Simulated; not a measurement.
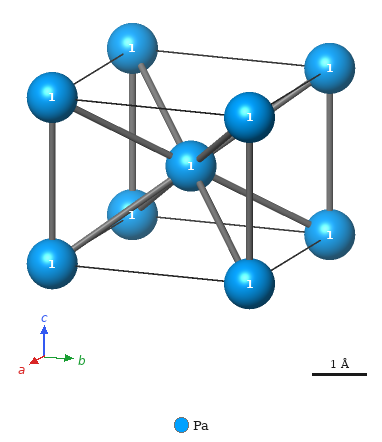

*The structure (ball-and-stick view of the cell 2 times as large as that of the calculation, set on its symmetry axes, seen slightly off an axis; atoms are numbered from 1 in the order of the input).*

Near neighbours in the crystal (not all of them lie inside the picture): Pa has 10 Pa at 3.23 to 3.26 Å.

# Pa: field-gradient calculation

The run: field-gradient calculation of Pa (I4/mmm, 1 atom in the cell). Method and program: DFT, LDA, all-electron PAW with datasets made for the crystal, scalar-relativistic, no spin polarisation.

The structure derives from a Materials Project entry. Its volume is 1.06 times that of the source entry. It belongs to a series of runs on one base structure; here: volume scaled by 1.06, crystal datasets. Figures and captions count atoms from 1; the log counts them from 0 in places.

## Input file
```yaml
crystal:
  lattice:
    - [-2.0033285843, 2.0033285843, 1.6151190388]
    - [2.0033285843, -2.0033285843, 1.6151190388]
    - [2.0033285843, 2.0033285843, -1.6151190388]
  atoms:
    - { symbol: Pa, position: [0.0, 0.0, 0.0] }
kpoints:
  mp_grid: { grid: [13, 13, 13] }
scf:
  occupations: { method: fermi_dirac, width: 0.05 }
hamiltonian:
  xc: lda
  pseudopotentials: { kind: all_electron, datasets: crystal }
output:
  forces: true
  stress: true
  eigenvalues: true
  efg: { contact_densities: true }
```

Machine: 1 thread of an x86-64 CPU, shared host.

## The program's output
```
hamiltonian.pseudopotentials.datasets: crystal makes datasets for this crystal and solves the spheres of its atoms anew in each pass: cutoff 300.0 eV, the density's 1200.0 eV; recipe db1f6ce97654.33, for an error of 0.50 meV an atom under PBE, 0.5 meV for the cell; an energy difference from a run of another recipe may be off by several times the error for the cell, under r2SCAN by more, where some 0.1 meV an atom stays at smaller errors; Pa in spheres of 1.376 Å, 13 of its electrons in bands
band count auto-derived: 18 (N_el = 13.0; filled up to band 7; 11 by the electrons, moments and atoms)
Pa: output.efg is read without spin–orbit coupling, which moves field gradients at and beside such atoms by some per cent and up to a factor of two; PAW files take it under magnetization.noncollinear and magnetization.spin_orbit
Engine: dft, x86_64-unknown-linux-gnu
Pseudopotentials: kind: all_electron
Pseudopotential: Pa, paw, valence charge 13, recommended cutoff 300 eV (normal), crystal/all_electron/lda/scalar/gaussian/Pa, Koelling and Harmon's equation, gaussian nucleus
Functional definition: SPW92
  exchange = slater_x
  correlation = pw_c
Crystal: 1 atoms, lattice volume = 25.928 Å³
Basis set: ecut = 300 eV, 309 PW (Γ)
Bands: 18, of which v1, the nominal top of the filled ones, is band 7 counted from 1 (6 counted from 0)
Symmetry: 16 space group operations
Space group: I4/mmm (ITA 139), of the structure as read, at distance tolerance 3.0e-5 Å
k-points: 196 of 2197
Non-local potential: Pa, projectors of the file, l = 0: 2, l = 1: 2, l = 2: 1, l = 3: 2
PAW form: soft (Blöchl's): semilocal exchange-correlation on the pseudo side does not see the compensation charge
PAW one-centre angular grid: Pa, 590 points (default); XC on its mesh's 1799 points in the sphere
Initial density: superposition of atomic densities (neutral atoms: chi_scale 0, normalization atom)
Initial wavefunctions: pseudopotential atomic-orbital guess
Functional: x = slater, c = lda
iter 1 solved again at ethr=6.44e-2 eV; its pass at ethr=1.00e-1 eV (dr2=8.37e0 eV) is discarded
SCF iter   1: F=—  HF=-739532.203711 eV  |F-HF|=—  |Δ(HF+E_count)|=         —  Δρ=1.68e-1  dr2=8.36e0  ethr=6.44e-2  ⟨swp⟩=2.0  Hψ=17917  notcnv=0
preconditioner: auto → none  [metal: Δε(μ)=0.016 eV  Ē_g=15.743 eV  σ=0.050 eV  W_gap=0.08  n_scr=4 (ndim 8)  ℏωp=24.2 eV  f_vac=0.000  D(μ)=1.26/eV (n_scr^D=12)  sad-step TF]
SCF iter   2: F=—  HF=-739530.464426 eV  |F-HF|=—  |Δ(HF+E_count)|=    1.74e0  Δρ=8.49e-2  dr2=2.28e0  ethr=6.43e-2  ⟨swp⟩=2.0  Hψ=7056  notcnv=0
SCF iter   3: F=—  HF=-739530.142596 eV  |F-HF|=—  |Δ(HF+E_count)|=   3.22e-1  Δρ=9.90e-2  dr2=2.64e0  ethr=1.76e-2  ⟨swp⟩=3.1  Hψ=10502  notcnv=0
iter 4 solved again at ethr=2.08e-5 eV; its pass at ethr=1.76e-2 eV (dr2=2.70e-3 eV) is discarded
SCF iter   4: F=—  HF=-739529.746436 eV  |F-HF|=—  |Δ(HF+E_count)|=   3.96e-1  Δρ=3.48e-3  dr2=2.91e-3  ethr=2.08e-5  ⟨swp⟩=3.3  Hψ=17430  notcnv=0  defer=5
SCF iter   5: F=—  HF=-739529.745984 eV  |F-HF|=—  |Δ(HF+E_count)|=   4.53e-4  Δρ=1.69e-3  dr2=6.84e-4  ethr=2.08e-5  ⟨swp⟩=2.1  Hψ=4997  notcnv=0  defer=4
SCF iter   6: F=—  HF=-739529.747573 eV  |F-HF|=—  |Δ(HF+E_count)|=   1.59e-3  Δρ=1.41e-3  dr2=4.33e-4  ethr=5.26e-6  ⟨swp⟩=3.0  Hψ=5669  notcnv=0  defer=2
SCF iter   7: F=—  HF=-739529.747519 eV  |F-HF|=—  |Δ(HF+E_count)|=   5.39e-5  Δρ=3.18e-4  dr2=1.95e-5  ethr=3.33e-6  ⟨swp⟩=2.0  Hψ=4968  notcnv=0  defer=1
SCF iter   8: F=—  HF=-739529.747531 eV  |F-HF|=—  |Δ(HF+E_count)|=   1.19e-5  Δρ=1.43e-4  dr2=4.84e-6  ethr=1.50e-7  ⟨swp⟩=3.0  Hψ=7294  notcnv=0
SCF iter   9: F=—  HF=-739529.747531 eV  |F-HF|=—  |Δ(HF+E_count)|=   4.12e-7  Δρ=1.97e-5  dr2=8.25e-8  ethr=3.73e-8  ⟨swp⟩=2.9  Hψ=5307  notcnv=0
SCF iter  10: F=-739529.747531 eV  HF=-739529.747531 eV  |F-HF|=3.14e-9  |Δ(HF+E_count)|=   9.78e-9  Δρ=5.68e-6  dr2=5.52e-9  ethr=6.35e-10  ⟨swp⟩=3.9  Hψ=6414  notcnv=0
SCF 1 converged in 10 iterations: F = -739529.747531 eV  dr2 = 5.52e-9
  Residual-converged pass: ⟨swp⟩=4.1  Hψ=6823  notcnv=0  max |occ|·‖R‖ = 3.7e-6 eV (tolerance 3.7e-6 eV)  dr2=5.98e-9  dr2_onsite=2.79e-9  max |Δocc| = 3.4e-9
  greatest PAW one-centre occupation: 0.973 electrons in one spin orbital (limit 2), on the Pa atom at site 0 (counted from 0), in its partial waves of l = 0
```

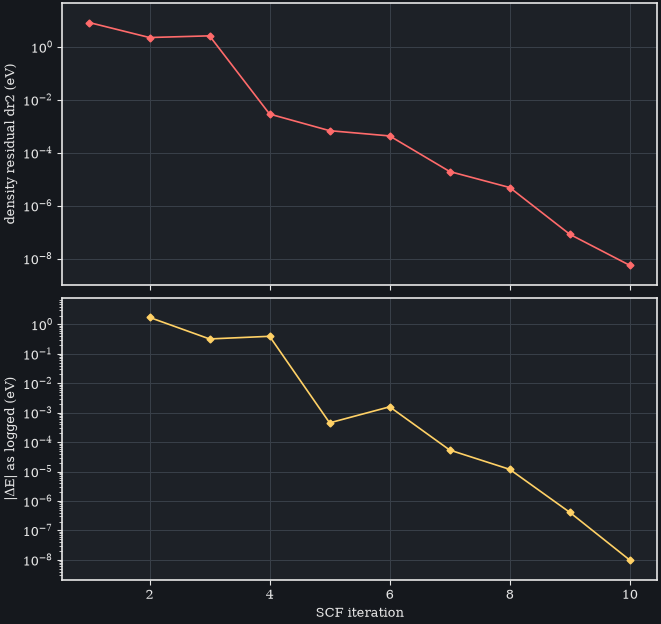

*Convergence of the self-consistent field: density residual dr2 and size of the energy change against the SCF iteration.*

The residual falls almost steadily, with no more than small rises.

```
SCF converged after 10 iterations
Free energy (F): -739529.747531 eV
Harris-Foulkes:  -739529.747531 eV  (|F-HF|=3.14e-9)
Internal energy: -739529.725450 eV  (E = F + TS)
E sigma→0 (E₀):  -739529.736490 eV
Entropy (-TS):   -0.022081 eV (-22.081 meV/atom)
Past the cutoff: the bands carry plane waves up to 1.75 times it, of which those up to 1.5 times it add -0.001237 eV an atom, each by itself; the spheres take 0.000244 eV an atom off the energy for waves past 1.75 times it
By the cutoff:   a pressure is off by up to 0.006 GPa (1.2 times the spheres' own share and the shells' term, over an atom's volume, and 0.004 GPa: a bound that held against runs at twice the plane waves)
Past the cutoffs: a stress includes 0.0003 GPa for waves and charges beyond them, in addition to the slope of what the spheres take
In the spheres:  the bands' charges fall short by 9.8e-7 e at most (sound up to 1e-3)
Fermi energy:    25.522552 eV
--- Per-component energies (eV) ---
  E_band       = 133.043576
  E_kinetic    = 323.135003
  E_local      = -200.160129  (includes V_loc(G=0)·N_el)
  E_nonlocal   = 10.363145
  E_hartree    = 101.421465
  E_xc         = -194.416501
  E_vxc        = -240.869861  (∫ρ·V_xc dr)
  E_paw        = -740514.623686  (= ΣΔE_a)
  E_vpaw       = -2091.874178  (= ΣTr[D̂ρ^β])
  E_ewald      = -1185.050289
  E_smearing   = -0.022081  (= −TS)
  E_closure    = 2129.605543  (closes the sum)
  Σ components = -739529.747531   (vs F -739529.747531, Δ=0.00e0)
  The terms above E_closure are by the made datasets' own strengths, without shells solved beside the bands.
--- Forces (eV/Å), atoms counted from 1 ---
  atom   1  Pa    -0.00000000     0.00000000     0.00000000
  max |Σ_I F_I| component: 1.16e-33 eV/Å
--- Stress (GPa, compression-positive) ---
      -10.718364      -0.000000       0.000000
       -0.000000     -10.718364      -0.000000
        0.000000       0.000000     -10.339490
  P = ⅓ Tr σ = -10.5921 GPa (-105.921 kbar)
--- PAW observables at the nuclei: V_zz in 10²¹ V/m², potentials from the cell's mean, atoms counted from 1 ---
  atom   1  Pa V_zz =   +19.801464   η = 0.0000   by run symmetry: allowed
            electrostatic potential = -20814.144795 V   contact ρ = 33572760.349663 e/Å³
--- Band table (eV; the first three rows and the last of 196) ---
  k-point 0: bands = ["-16.4812", "8.7587", "8.7587", "9.2807", "20.8750", "25.2458", "25.2458", "25.2881", "26.1927", "27.2284", "27.2284", "28.0060", "28.1800", "28.1978", "28.8702", "28.8702"]
  k-point 1: bands = ["-16.4623", "8.5057", "8.7720", "9.2377", "21.1877", "25.0116", "25.2375", "25.6042", "26.2155", "27.2233", "27.2247", "27.7709", "28.0460", "28.1856", "28.7978", "29.5365"]
  k-point 2: bands = ["-16.4095", "7.8640", "8.8089", "9.1203", "21.8983", "24.9427", "25.2150", "25.9576", "26.2840", "27.2273", "27.3189", "27.3243", "28.1217", "28.1838", "28.5974", "30.7041"]
  k-point 195: bands = ["-15.8476", "6.2184", "6.2388", "7.8494", "21.8773", "22.5184", "26.0699", "26.5429", "26.5576", "26.8726", "27.5932", "27.6290", "27.7567", "34.9541", "35.1188", "35.1425"]
```

## Results in brief

| quantity | value |
| --- | --- |
| outcome | converged |
| space group (tolerance 0.01 Å) | I4/mmm (139) |
| electrons in bands | 13 |
| free energy | −739529.7475 eV |
| Fermi energy | 25.523 eV |
| pressure | −10.59 GPa |
| field gradient V_zz (10²¹ V/m²) | Pa 19.80 |
| largest force (length of the vector) | under 0.001 eV/Å |
| wall time | 29 s |
| peak memory | 0.58 GiB |

## Remarks

The program warns: the field gradients leave out spin–orbit coupling. Spin–orbit coupling is left out, which matters for Pa. The cell is under a tension of 10.6 GPa at this level, so it is not at its volume of zero pressure.
